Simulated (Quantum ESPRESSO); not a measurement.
# Bands of BeTe along high-symmetry lines

BeTe, cubic, space group F4̄3m (No. 216), a = 5.663 Å. The bands below were calculated in Quantum ESPRESSO with the PBE functional (a plane-wave cutoff of 1197 eV). Dots are the computed points. Zero is the top of the valence band.

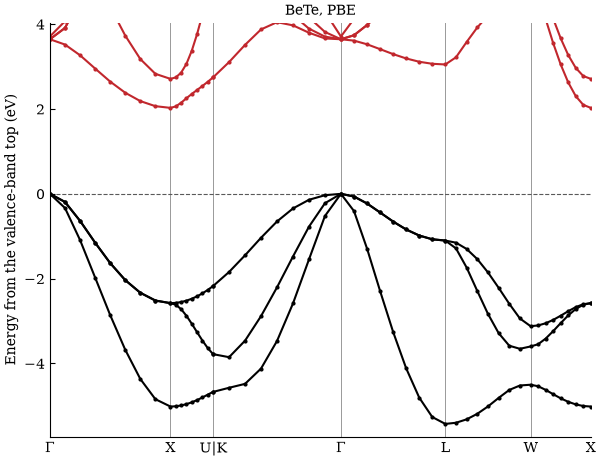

On the lines shown, the highest filled state is at Γ, the lowest empty one at X. That makes an indirect gap of 2.03 eV. Vertical transitions start at 3.64 eV, at Γ. The top valence bands (3 of them) reach down to −5.4 eV. PBE as a rule gives too small a gap, so the measured one is probably larger. Spin–orbit coupling is left out; with Te in the crystal it would split and shift some of these bands, gaps included.

```
point  highest filled (eV)  lowest empty (eV)  difference (eV)
    Γ                 0.00               3.64             3.64
    X                −2.58               2.03             4.60
    U                −2.17               2.75             4.92
    K                −2.17               2.75             4.92
    L                −1.10               3.05             4.15
    W                −3.12               5.30             8.42
```

Some of these levels lie outside the frame of the plot.

Measured cost of this study's runs, whether or not they are used above (Quantum ESPRESSO's pw.x, PBE, BeTe, 2 atoms, cutoff 88 Ry), all on 4 MPI ranks of Arm Neoverse V2, shared host:

| run | k-mesh | wall time |
| --- | --- | --- |
| SCF | 6×6×6 | 5.5 s |
| bands at fixed density | – | 4.5 s |

Each time is that of one step. Some steps read the files of earlier runs, which need not all be listed here.

[This study's Quantum ESPRESSO runs used version 7.5.]
